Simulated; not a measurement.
# C₄H₁₄AsNSi: single points with varied inputs

How do the results and run time of C₄H₁₄AsNSi respond when the settings are drawn wide?

Program: an electronic-structure code, Gaussian basis. Level of theory: the settings change from run to run. These are calculated values, not measurements.

### Step 1. The geometry

An earlier PBE0-D4 in a triple-zeta def2 set relaxation fixed the geometry.

SMILES `CC[As]([SiH3])N(C)C`, 21 atoms, charge 0, spin multiplicity 1.

Atoms are counted from 1 here; the program's logs count them from 0.

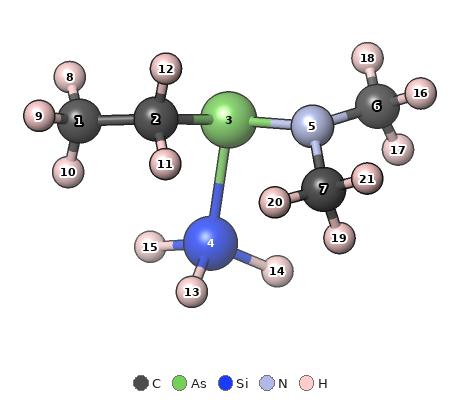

The geometry (carbon dark grey, arsenic green, silicon blue, nitrogen light blue, hydrogen pink); atoms are numbered from 1 in the order of the file.

### Step 2. PBE0-DH/6-31G*

Set apart from the defaults: unrestricted orbitals, atoms shaken by 0.03 Å.

in.yaml

```yaml
crystal:
  periodic: [false, false, false]
  atoms:
    - {symbol: C, position_ang: [1.494885, -2.286015, -1.156985]}
    - {symbol: C, position_ang: [1.268075, -1.290266, -0.122072]}
    - {symbol: As, position_ang: [-0.669079, -0.888313, 0.053519]}
    - {symbol: Si, position_ang: [-0.800752, 0.474009, -1.903071]}
    - {symbol: N, position_ang: [-0.458268, 0.461926, 1.373918]}
    - {symbol: C, position_ang: [-1.779326, 0.810149, 1.997986]}
    - {symbol: C, position_ang: [0.224919, 1.630092, 1.064591]}
    - {symbol: H, position_ang: [0.961430, -3.131474, -1.028767]}
    - {symbol: H, position_ang: [2.552221, -2.608492, -1.229312]}
    - {symbol: H, position_ang: [1.266562, -1.896083, -2.121259]}
    - {symbol: H, position_ang: [1.889127, -0.396704, -0.248200]}
    - {symbol: H, position_ang: [1.541823, -1.716902, 0.886139]}
    - {symbol: H, position_ang: [0.495740, 1.222518, -2.219502]}
    - {symbol: H, position_ang: [-1.897605, 1.417077, -1.770634]}
    - {symbol: H, position_ang: [-1.021867, -0.431987, -3.075874]}
    - {symbol: H, position_ang: [-1.595713, 1.272930, 2.946562]}
    - {symbol: H, position_ang: [-2.394954, 1.395309, 1.445202]}
    - {symbol: H, position_ang: [-2.303374, -0.130626, 2.252933]}
    - {symbol: H, position_ang: [-0.312021, 2.386465, 0.487243]}
    - {symbol: H, position_ang: [1.177083, 1.450012, 0.581512]}
    - {symbol: H, position_ang: [0.375581, 2.230147, 1.983352]}
basis:
  gaussian: {orbitals: "6-31G*"}
magnetization: {spin_polarized: true, initial_magnetization: 0}
hamiltonian: {xc: {name: PBE0-DH}}
```

Started as:

```sh
dft run in.yaml --threads 4 --pin off --events-out ev --progress --plain --max-ram 41984MiB --backend cpu
```

The program printed:

```text
Functional definition: PBE0-DH
  name "PBE0-DH"
  cite "Brémond & Adamo, J. Chem. Phys. 135, 024106 (2011) doi:10.1063/1.3604569"
  cite "Perdew, Burke & Ernzerhof, Phys. Rev. Lett. 77, 3865 (1996) doi:10.1103/PhysRevLett.77.3865"
  parameter a = 1/2
  parameter c = 1/8
  exchange = (1 - a)*pbe_x + a*exact_x
  correlation = (1 - c)*pbe_c + c*(mp2_os + mp2_ss)
1659 factors; integrals over basis functions are off by at most 6.8e-4 eV
mean field evaluation 1: about -74544.7088 eV, gradient 3.4e1 eV
mean field evaluation 2: about -74544.7477 eV, gradient 3.4e1 eV
mean field evaluation 4: about -74549.9217 eV, gradient 5.4e0 eV
mean field evaluation 8: about -74550.0432 eV, gradient 4.0e-1 eV
mean field evaluation 16: about -74550.0440 eV, gradient 1.9e-4 eV
mean field -74550.04401636 eV, -2739.6635857666 hartree, gradient 2.9e-6 eV, S^2 0.000000; 0 other end points of the search recorded, 0 dependent functions left out
19 core orbitals not correlated: weight in the atoms' cores, before any rotation towards them, 1.000 or more for the frozen orbitals, at most 0.000 for the correlated occupied ones
reference -74550.04403481 eV, -2739.6635864446 hartree; 27, 27 occupied and 111, 111 virtual orbitals, 1659 factors
second order -35.01809260 eV of doubles, -0.00000000 eV of singles
Total energy: -74554.42129639 eV, -2739.8244478405 hartree
```

It took 6 s on 4 threads of AMD EPYC 7R13, shared host.

⟨S²⟩ 0.000.

### Step 3. B2PLYP/def2-mTZVP

This run has high accuracy.

in.yaml

```yaml
crystal:
  periodic: [false, false, false]
  atoms:
    - {symbol: C, position_ang: [1.521585, -2.285812, -1.202415]}
    - {symbol: C, position_ang: [1.278213, -1.288963, -0.082730]}
    - {symbol: As, position_ang: [-0.638555, -0.839465, 0.068802]}
    - {symbol: Si, position_ang: [-0.777907, 0.452249, -1.936906]}
    - {symbol: N, position_ang: [-0.521344, 0.485563, 1.372707]}
    - {symbol: C, position_ang: [-1.784301, 0.761907, 2.021065]}
    - {symbol: C, position_ang: [0.211174, 1.694628, 1.087107]}
    - {symbol: H, position_ang: [0.912370, -3.185104, -1.080261]}
    - {symbol: H, position_ang: [2.568829, -2.597154, -1.227510]}
    - {symbol: H, position_ang: [1.286046, -1.860452, -2.181896]}
    - {symbol: H, position_ang: [1.869509, -0.383572, -0.231773]}
    - {symbol: H, position_ang: [1.552131, -1.708788, 0.888114]}
    - {symbol: H, position_ang: [0.472437, 1.207522, -2.237445]}
    - {symbol: H, position_ang: [-1.904772, 1.419293, -1.830108]}
    - {symbol: H, position_ang: [-1.055267, -0.456370, -3.082999]}
    - {symbol: H, position_ang: [-1.601837, 1.274415, 2.972582]}
    - {symbol: H, position_ang: [-2.453358, 1.404196, 1.424385]}
    - {symbol: H, position_ang: [-2.310453, -0.170354, 2.234929]}
    - {symbol: H, position_ang: [-0.327850, 2.380065, 0.410747]}
    - {symbol: H, position_ang: [1.179959, 1.468180, 0.640530]}
    - {symbol: H, position_ang: [0.398993, 2.238717, 2.020174]}
basis:
  gaussian: {orbitals: def2-mTZVP}
hamiltonian: {xc: {name: B2PLYP}}
accuracy: high
output: {forces: true}
```

Launched as before.

The program printed, shortened:

```text
Functional definition: B2PLYP
  name "B2PLYP"
  cite "Grimme, J. Chem. Phys. 124, 034108 (2006) doi:10.1063/1.2148954"
  cite "Becke, Phys. Rev. A 38, 3098 (1988) doi:10.1103/PhysRevA.38.3098"
  cite "Lee, Yang & Parr, Phys. Rev. B 37, 785 (1988) doi:10.1103/PhysRevB.37.785"
[...]
4172 factors; integrals over basis functions are off by at most 4.7e-8 eV
[...]
mean field -74555.75337213 eV, -2739.8734007212 hartree, gradient 4.1e-8 eV, S^2 0.000000; 0 other end points of the search recorded, 0 dependent functions left out
19 core orbitals not correlated: weight in the atoms' cores, before any rotation towards them, 1.000 or more for the frozen orbitals, at most 0.000 for the correlated occupied ones
reference -74555.75341070 eV, -2739.8734021386 hartree; 27, 27 occupied and 149, 149 virtual orbitals, 4172 factors
second order -34.64885147 eV of doubles, -0.00000000 eV of singles
[...]
Atom 11 at     1.552131    -1.708788     0.888114 Å, force     0.020862     0.025269    -0.090035 eV/Å
Atom 12 at     0.472437     1.207522    -2.237445 Å, force    -0.088906    -0.055972     0.020199 eV/Å
Atom 13 at    -1.904772     1.419293    -1.830108 Å, force     0.077523    -0.067292    -0.016986 eV/Å
Atom 14 at    -1.055267    -0.456370    -3.082999 Å, force     0.017412     0.068503     0.074131 eV/Å
Atom 15 at    -1.601837     1.274415     2.972582 Å, force    -0.029823    -0.045158    -0.082105 eV/Å
Atom 16 at    -2.453358     1.404196     1.424385 Å, force     0.033837    -0.038021     0.043385 eV/Å
Atom 17 at    -2.310453    -0.170354     2.234929 Å, force     0.041899     0.097911    -0.002990 eV/Å
Atom 18 at    -0.327850     2.380065     0.410747 Å, force     0.050164    -0.040095     0.057720 eV/Å
Atom 19 at     1.179959     1.468180     0.640530 Å, force    -0.087786     0.048072     0.054853 eV/Å
Atom 20 at     0.398993     2.238717     2.020174 Å, force    -0.011567    -0.039987    -0.088226 eV/Å
Dipole moment:     0.147840     0.077471     0.051058 e Å
```

It took 43 s on 4 threads of AMD EPYC 7R13, shared host; peak memory 1.6 GiB.

Largest force 0.481 eV/Å, dipole 0.84 D.

### Step 4. PBE0-DH/def2-SVPD

This run has density fitting with def2-universal-jkfit.

in.yaml, as its differences from that of step 3:

```diff
@@ -25,5 +25,3 @@
 basis:
-  gaussian: {orbitals: def2-mTZVP}
-hamiltonian: {xc: {name: B2PLYP}}
-accuracy: high
-output: {forces: true}
+  gaussian: {orbitals: def2-SVPD, fitting: {mean_field: def2-universal-jkfit}}
+hamiltonian: {xc: {name: PBE0-DH}}
```

Started as:

```sh
dft run in.yaml --threads 4 --pin off --events-out ev --progress --plain --max-ram 41984MiB --backend cuda --devices 0, --max-vram 37GiB
```

The program printed, shortened:

```text
Functional definition: PBE0-DH
  name "PBE0-DH"
  cite "Brémond & Adamo, J. Chem. Phys. 135, 024106 (2011) doi:10.1063/1.3604569"
  cite "Perdew, Burke & Ernzerhof, Phys. Rev. Lett. 77, 3865 (1996) doi:10.1103/PhysRevLett.77.3865"
[...]
1023 factors; integrals over basis functions are off by at most 3.3e-1 eV
[...]
mean field -74545.38287785 eV, -2739.4922920856 hartree, gradient 1.6e-6 eV, S^2 0.000000; 0 other end points of the search recorded, 0 dependent functions left out
19 core orbitals not correlated: weight in the atoms' cores, before any rotation towards them, 1.000 or more for the frozen orbitals, at most 0.000 for the correlated occupied ones
reference -74545.38290719 eV, -2739.4922931638 hartree; 27, 27 occupied and 228, 228 virtual orbitals, 1023 factors
second order -38.70683012 eV of doubles, -0.00000000 eV of singles
Total energy: -74550.22126095 eV, -2739.6700993851 hartree
```

It took 5.5 s on 1 × H100 (card shared with other runs) with 4 threads of AMD EPYC 7R13, shared host.

### Step 5. revPBE0/def2-TZVPP

This run has charge +1, multiplicity 2, atoms shaken by 0.15 Å, D3(BJ) dispersion, relativity set to none.

in.yaml

```yaml
crystal:
  periodic: [false, false, false]
  atoms:
    - {symbol: C, position_ang: [1.513105, -2.218392, -0.915599]}
    - {symbol: C, position_ang: [1.540957, -1.059569, 0.133708]}
    - {symbol: As, position_ang: [-0.705052, -0.817416, 0.322873]}
    - {symbol: Si, position_ang: [-0.944857, 0.505583, -1.726040]}
    - {symbol: N, position_ang: [-0.230683, 0.581808, 1.546962]}
    - {symbol: C, position_ang: [-1.946122, 0.677501, 2.157514]}
    - {symbol: C, position_ang: [0.060793, 1.505184, 1.133292]}
    - {symbol: H, position_ang: [0.876068, -3.278491, -1.072856]}
    - {symbol: H, position_ang: [2.549213, -2.524534, -1.203773]}
    - {symbol: H, position_ang: [1.500017, -1.945029, -2.308769]}
    - {symbol: H, position_ang: [1.931101, -0.425413, -0.370361]}
    - {symbol: H, position_ang: [1.453355, -1.524633, 1.060742]}
    - {symbol: H, position_ang: [0.403981, 1.273866, -2.412202]}
    - {symbol: H, position_ang: [-1.978873, 1.470075, -1.570252]}
    - {symbol: H, position_ang: [-1.286669, -0.422133, -3.221926]}
    - {symbol: H, position_ang: [-1.697795, 1.132533, 3.210821]}
    - {symbol: H, position_ang: [-2.407696, 1.594802, 1.212915]}
    - {symbol: H, position_ang: [-2.481355, -0.102989, 2.255936]}
    - {symbol: H, position_ang: [-0.452342, 2.588434, 0.591093]}
    - {symbol: H, position_ang: [1.404509, 1.430240, 0.786477]}
    - {symbol: H, position_ang: [0.439206, 2.423653, 1.812369]}
basis:
  gaussian: {orbitals: def2-TZVPP}
total_charge: 1
magnetization: {spin_polarized: true, initial_magnetization: 1}
hamiltonian: {xc: {name: revPBE0}, dispersion: d3bj, pseudopotentials: {relativity: none}}
```

Same command.

The program printed, shortened:

```text
Functional definition: revPBE0
  name "revPBE0"
  cite "Zhang & Yang, Phys. Rev. Lett. 80, 890 (1998) doi:10.1103/PhysRevLett.80.890"
  cite "Adamo & Barone, J. Chem. Phys. 110, 6158 (1999) doi:10.1063/1.478522"
  cite "Perdew, Burke & Ernzerhof, Phys. Rev. Lett. 77, 3865 (1996) doi:10.1103/PhysRevLett.77.3865"
[...]
2415 factors; their error is unknown
[...]
mean field -74556.75578851 eV, -2739.9102388435 hartree, gradient 1.9e-5 eV, S^2 0.760123; 3 other end points of the search recorded, 0 dependent functions left out
reference -74556.75584335 eV, -2739.9102408591 hartree; 46, 45 occupied and 395, 396 virtual orbitals, 2415 factors
Total energy: -74558.08282018 eV, -2739.9590063580 hartree
```

Run time: 21 s. Hardware: 1 × H100 (card shared with other runs) with 4 threads of AMD EPYC 7R13, shared host.

⟨S²⟩ 0.760.

### Step 6. PBE0-DH/x2c-TZVPPall

Options: charge +1, multiplicity 2.

in.yaml

```yaml
crystal:
  periodic: [false, false, false]
  atoms:
    - {symbol: C, position_ang: [1.521585, -2.285812, -1.202415]}
    - {symbol: C, position_ang: [1.278213, -1.288963, -0.082730]}
    - {symbol: As, position_ang: [-0.638555, -0.839465, 0.068802]}
    - {symbol: Si, position_ang: [-0.777907, 0.452249, -1.936906]}
    - {symbol: N, position_ang: [-0.521344, 0.485563, 1.372707]}
    - {symbol: C, position_ang: [-1.784301, 0.761907, 2.021065]}
    - {symbol: C, position_ang: [0.211174, 1.694628, 1.087107]}
    - {symbol: H, position_ang: [0.912370, -3.185104, -1.080261]}
    - {symbol: H, position_ang: [2.568829, -2.597154, -1.227510]}
    - {symbol: H, position_ang: [1.286046, -1.860452, -2.181896]}
    - {symbol: H, position_ang: [1.869509, -0.383572, -0.231773]}
    - {symbol: H, position_ang: [1.552131, -1.708788, 0.888114]}
    - {symbol: H, position_ang: [0.472437, 1.207522, -2.237445]}
    - {symbol: H, position_ang: [-1.904772, 1.419293, -1.830108]}
    - {symbol: H, position_ang: [-1.055267, -0.456370, -3.082999]}
    - {symbol: H, position_ang: [-1.601837, 1.274415, 2.972582]}
    - {symbol: H, position_ang: [-2.453358, 1.404196, 1.424385]}
    - {symbol: H, position_ang: [-2.310453, -0.170354, 2.234929]}
    - {symbol: H, position_ang: [-0.327850, 2.380065, 0.410747]}
    - {symbol: H, position_ang: [1.179959, 1.468180, 0.640530]}
    - {symbol: H, position_ang: [0.398993, 2.238717, 2.020174]}
basis:
  gaussian: {orbitals: x2c-TZVPPall}
total_charge: 1
magnetization: {spin_polarized: true, initial_magnetization: 1}
hamiltonian: {xc: {name: PBE0-DH}}
```

Launched as before.

The program printed, shortened:

```text
Functional definition: PBE0-DH
  name "PBE0-DH"
  cite "Brémond & Adamo, J. Chem. Phys. 135, 024106 (2011) doi:10.1063/1.3604569"
  cite "Perdew, Burke & Ernzerhof, Phys. Rev. Lett. 77, 3865 (1996) doi:10.1103/PhysRevLett.77.3865"
[...]
2582 factors; integrals over basis functions are off by at most 1.1e-3 eV
[...]
mean field -75249.64279878 eV, -2765.3733668155 hartree, gradient 6.4e-6 eV, S^2 0.763254; 4 other end points of the search recorded, 0 dependent functions left out
19 core orbitals not correlated: weight in the atoms' cores, before any rotation towards them, 1.000 or more for the frozen orbitals, at most 0.000 for the correlated occupied ones
reference -75249.64282591 eV, -2765.3733678122 hartree; 27, 26 occupied and 395, 396 virtual orbitals, 2582 factors
second order -43.17278828 eV of doubles, -0.00000000 eV of singles
Total energy: -75255.03942444 eV, -2765.5716891505 hartree
Relativity: scalar
```

It took 20 s on 1 × H100 (card shared with other runs) with 4 threads of AMD EPYC 7R13, shared host; peak host memory 2.2 GiB.

⟨S²⟩ 0.763.

[end of part 1 of 2]
